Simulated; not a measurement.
# Charge state −2 of O_i (8-fold void) in SiO2 (P3_121), part 2 of 2

One charge state (−2) of a self-interstitial in SiO2 (P3_121), run in a cell of 72 host atoms with 1 O put in.

Plane-wave PAW DFT, r2SCAN; relaxation and single points of a defect supercell at fixed charge in a uniform background.

So far: The starting structure; Relaxing the atoms, r2SCAN.

## 2. Relaxing the atoms, r2SCAN (continued)

Level of this step: plane-wave PAW DFT, r2SCAN; relaxation of all atoms of a defect supercell at fixed charge in a uniform background; PAW set soft_1.

The steps of the relaxation:

| step | energy less that of the first step (eV) | largest force component (eV/Å) |
| --- | --- | --- |
| 1 | 0.0000 | 5.5590 |
| 2 | -3.3260 | 4.3008 |
| 3 | -7.3732 | 4.1903 |
| 4 | -8.7478 | 3.3528 |
| 5 | -9.5609 | 1.5692 |
| 6 | -10.0751 | 1.0627 |
| 7 | -10.2947 | 0.1544 |
| 8 | -10.3076 | 0.0442 |
| 9 | -10.3105 | 0.0104 |

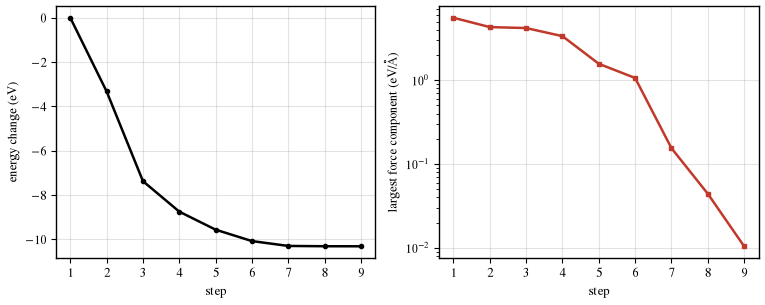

Energy and largest force along the relaxation.

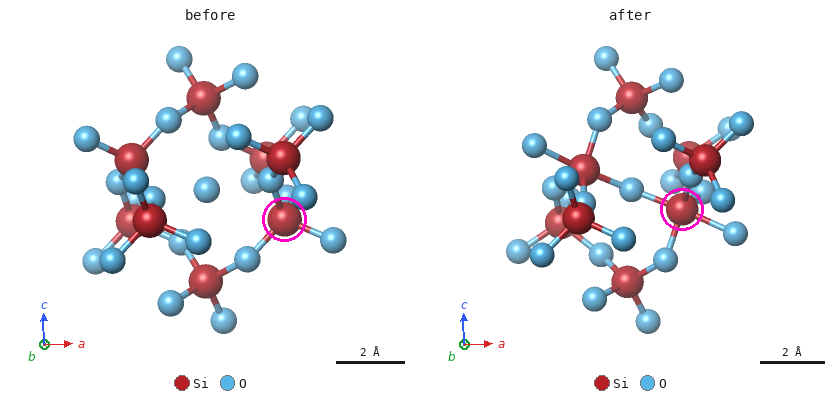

Before and after: the atoms that start within 5 Å of the centre. Si1, which moves most, is ringed if it is among them.

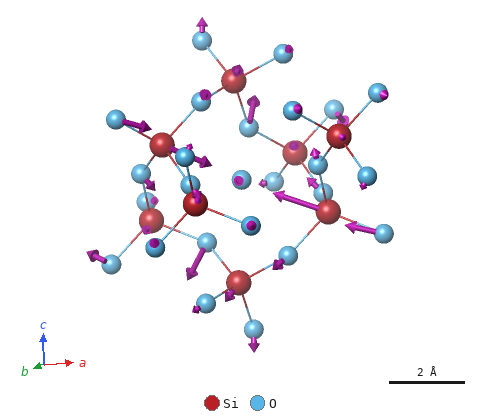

Displacements in the relaxation from the typed sites near the centre, exaggerated, the mean shift taken out; the longest in the cell stands for 0.78 Å.

The atoms that moved most (Å, from the sites as typed, ahead of the random displacement, the mean shift of all atoms taken out):

| atom | dx | dy | dz | length |
| --- | --- | --- | --- | --- |
| Si1 | -0.703 | -0.221 | 0.269 | 0.785 |
| Si39 | 0.545 | 0.497 | -0.266 | 0.784 |
| O6 | -0.026 | 0.426 | 0.474 | 0.638 |
| O54 | -0.354 | 0.228 | -0.477 | 0.636 |
| O60 | 0.383 | 0.333 | -0.121 | 0.522 |
| O18 | -0.482 | -0.156 | 0.125 | 0.521 |
| Si47 | -0.387 | 0.041 | 0.213 | 0.443 |
| Si56 | 0.160 | 0.350 | -0.210 | 0.439 |

The largest force component ends at 0.0104 eV/Å, within the tolerance of 0.02 eV/Å. The energy fell by 10.31 eV, counted from the randomly displaced start.

Neighbours of O73 at the end:

| atom | distance (Å) |
| --- | --- |
| Si1 | 1.720 |
| Si39 | 1.720 |
| O59 | 2.418 |
| O7 | 2.420 |
| O44 | 2.453 |
| O13 | 2.454 |
| O5 | 2.516 |
| O43 | 2.518 |

Among the atoms that came to bonding distance: Si1–O73 1.72 Å (from 2.47); Si39–O73 1.72 Å (from 2.47).

## 3. Single point

The relaxed structure is kept and the sampling changed to a 2×2×2 shifted mesh. This run also reports how far each state near the gap is spread.

The sampling is now a 2×2×2 shifted mesh.

File qm2.point/input.yaml:

```yaml
crystal:
  checkpoint: "../qm2.relax.run"
  host: checkpoint
total_charge: -2
basis:
  ecutwfc: 500
  xc_grid: 2
hamiltonian:
  xc: r2scan
  pseudopotentials: { kind: paw, paw: { folder: soft_1 } }
kpoints:
  mp_grid: { grid: [2, 2, 2], shift: [0.5, 0.5, 0.5] }
scf:
  occupations: { method: fermi_dirac, width: 0.01 }
  max_iter: 60
output:
  forces: true
  eigenvalues: true
  charged_corrections:
    epsilon: [2.49, 2.49, 2.52]
    static_epsilon: [4.64, 4.64, 4.86]
    defect_position: [1.0, 0.173454, 0.083333]
  eigenstates: { localisation: true }
  populations: true
checkpoint:
  read: "../qm2.relax.run"
  write: "../qm2.point.run"
  compress: false
  write_wavefunctions: false
  write_every: 100000
```

Started as:

```sh
dft run input.yaml --threads 8 --pin off --max-ram 22609MiB --backend cpu --events-out ev --progress --plain --runs-dir out
```

Numbers of over 12 decimals in the logs are rounded to 6 here.

Output:

```text
[...]
crystal.checkpoint: the structure is that of <dir>, a `relax` run, at its step 9: its result, under r2scan at a charge of -2 e; 73 atoms read, 0 with a starting moment; crystal.structure_sha256 for this input is
[...]
Crystal: 73 atoms, lattice volume = 908.797 Å³
Basis set: ecut = 500 eV, 23025 PW (Γ), exchange–correlation on 144×144×160 points (8 copies of the dense FFT grid, shifted against one another)
Bands: 269, of which v1, the nominal top of the filled ones, is band 196 counted from 1 (195 counted from 0)
Symmetry: 1 space group operations
[...]
k-points: 4 of 8 (time reversal used)
[...]
Stability of the state it starts from, as read at its close in the unpolarized treatment: not read negative (Ritz values of 1 − χ₀K, real part plus size of imaginary part, from 0.95 to 1.0, by its mixing steps under no symmetry)
[...]
SCF iter   4: F=-43276.088793 eV  HF=-43276.088793 eV  |F-HF|=1.52e-8  |Δ(HF+E_count)|=   7.80e-8  Δρ=2.34e-6  dr2=5.49e-8  dr2_τ=2.12e-9  ethr=2.55e-11  ⟨swp⟩=6.5  Hψ=5230  notcnv=0
SCF 1 converged in 4 iterations: F = -43276.088793 eV  dr2 = 5.49e-8
[...]
SCF converged after 4 iterations
Free energy (F): -43276.088793 eV
[...]
Internal energy: -43276.088793 eV  (E = F + TS)
E sigma→0 (E₀):  -43276.088793 eV
Fermi energy:    6.593182 eV
[...]
--- Forces (eV/Å), atoms counted from 1 ---
  atom   1  Si    -0.00258119     0.01005527    -0.00459555
  atom   2  Si    -0.00306198    -0.00833639    -0.00461030
  [... 2 atoms left out ...]
  atom   5  O      0.00177800    -0.00932496    -0.00262599
  atom   6  O     -0.00833245     0.01222722    -0.00428450
  atom   7  O     -0.00285360    -0.00636297    -0.00292641
  [... 5 atoms left out ...]
  atom  13  O     -0.00226963    -0.00774900     0.00574059
  [... 25 atoms left out ...]
  atom  39  Si    -0.00283072    -0.00071777    -0.00007266
  [... 3 atoms left out ...]
  atom  43  O      0.00372522    -0.00059008     0.00190825
  atom  44  O      0.01471591    -0.00035357     0.00681203
  [... 14 atoms left out ...]
  atom  59  O     -0.00070435    -0.00559327     0.00007841
  [... 13 atoms left out ...]
  atom  73  O     -0.00257129     0.00337755     0.00220015
  max |Σ_I F_I| component: 2.95e-4 eV/Å
[...]
F Makov-Payne    = n/a  (the rows are of the electrons' constant alone; dft place-levels tells what screens the charge)
[...]
--- Band table (eV) ---
[...]
[... further k-points left out ...]
--- Löwdin populations: 73 sites ---
  site symbol       q [e]
     0     Si      2.2802
     1     Si      2.2249
  [... 2 atoms left out ...]
     4      O      6.7975
     5      O      6.7930
     6      O      6.7935
  [... 5 atoms left out ...]
    12      O      6.7933
  [... 25 atoms left out ...]
    38     Si      2.2801
  [... 3 atoms left out ...]
    42      O      6.7976
    43      O      6.7933
  [... 14 atoms left out ...]
    58      O      6.7937
  [... 13 atoms left out ...]
    72      O      6.8733
  spilling = 0.013649 (of n_electrons = 392.000000)
```

Run time: 56 s. Hardware: 8 threads of Arm Neoverse V2, shared host; peak memory 5.6 GiB.

Reading the cycles: dr2 is the Hartree energy of the density residual (eV), the measure of convergence; HF is the Harris–Foulkes estimate of the energy, which meets the free energy F at convergence.

Under r2SCAN at a 2×2×2 shifted mesh the largest force component on this structure is 0.01 eV/Å.

States next to the filling edge at the first k-point, on the run's own zero (eigenstates.tsv). The participation number counts the atoms that a state is spread over, of 73; bands count from 0.

| spin | band | energy (eV) | occupation | participation | largest share on | share |
| --- | --- | --- | --- | --- | --- | --- |
| both | 190 | 2.920 | 2.00 | 4.2 | O18 | 0.41 |
| both | 191 | 2.983 | 2.00 | 4.5 | O60 | 0.40 |
| both | 192 | 3.105 | 2.00 | 4.8 | O60 | 0.35 |
| both | 193 | 3.213 | 2.00 | 4.8 | O18 | 0.36 |
| both | 194 | 3.837 | 2.00 | 2.4 | O73 | 0.63 |
| both | 195 | 4.135 | 2.00 | 2.4 | O73 | 0.63 |
| both | 196 | 9.467 | 0.00 | 61.5 | O63 | 0.03 |
| both | 197 | 10.111 | 0.00 | 46.3 | O9 | 0.05 |
| both | 198 | 10.288 | 0.00 | 46.0 | O69 | 0.05 |
| both | 199 | 10.435 | 0.00 | 57.9 | O63 | 0.03 |
| both | 200 | 10.880 | 0.00 | 49.3 | O42 | 0.04 |

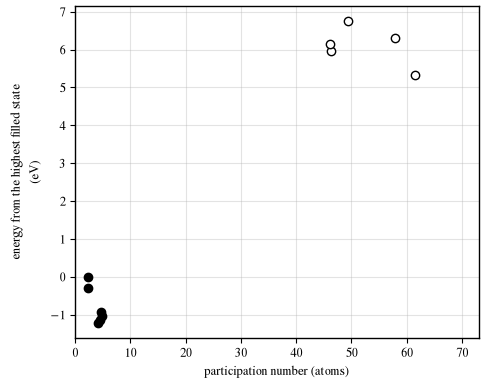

States next to the filling edge at the first k-point: energy against spread. Filled marks are occupied, open marks empty.

Under r2SCAN at the first k-point of a 2×2×2 shifted mesh, the highest filled state is spread over 2 of 73 atoms, and the lowest empty one, 5.33 eV above it, is spread over 62 of 73 atoms.

Löwdin populations of the atoms near the centre, and their excess over far atoms of the same element, which can also hold differences between inequivalent host sites (the log counts sites from 0):

| atom | distance from the centre (Å) | electrons | excess |
| --- | --- | --- | --- |
| O73 | 0.18 | 6.873 | 0.073 |
| Si39 | 1.69 | 2.280 | 0.069 |
| Si1 | 1.69 | 2.280 | 0.069 |
| O59 | 2.30 | 6.794 | -0.007 |
| O7 | 2.30 | 6.793 | -0.007 |
| O44 | 2.43 | 6.793 | -0.007 |
| O13 | 2.44 | 6.793 | -0.007 |
| O5 | 2.59 | 6.798 | -0.003 |

## 4. What came out

| Item | Value |
| --- | --- |
| charge | −2 |
| total moment | none, the run has no spin polarisation |
| energy gained in the first finished relaxation of this state as set up | 10.31 eV, from the start as set up |
| largest displacement from the places given at the start | 0.78 Å |
| neighbours of O73 | Si 1.72, Si 1.72, O 2.42, O 2.42, O 2.45, O 2.45 Å |
| highest filled state at the first k-point | spread over 2 of 73 atoms |
| lowest empty state at the first k-point | 5.33 eV above it, spread over 62 of 73 atoms |

**Reading.** At charge −2 the cell relaxes by 10.31 eV from its start (a figure that depends in part on that start) in its first finished relaxation; after the last one (r2SCAN) atoms stand up to 0.78 Å from the places given at the start; at the first k-point the highest filled state is spread over 2 of 73 atoms and the lowest empty one lies 5.33 eV above it. The energy fell by 10.310 eV from the randomly displaced start; against the sites as typed, Si1 ends farthest off, by 0.78 Å, once the mean shift is taken out. Atoms in the farther half of the cell moved by 0.12 Å (median): the host may distort by itself, the coarse k-points may move its atoms, or the cell is too small for the defect's strain, so these moves and energies may not be those of an isolated defect. Keep in mind: r2SCAN makes the gap too small and tends to spread out bound carriers.

[Logs are printed without paths, hosts, clocks, repeated set-up lines and the standing remarks that a program may print on its own settings, such as how far it seeks lower states.]

[Hosts, paths, dates, database ids (printed as entryN), source tags and the programs' standing remarks are cut or masked in the printed files.]

[A defect's name tells the site on which it was built; relaxed atoms can leave that site.]

[For some hosts the program warned that the k-mesh of the response run may be too coarse for force constants and the static dielectric constant; such warnings are not shown here.]
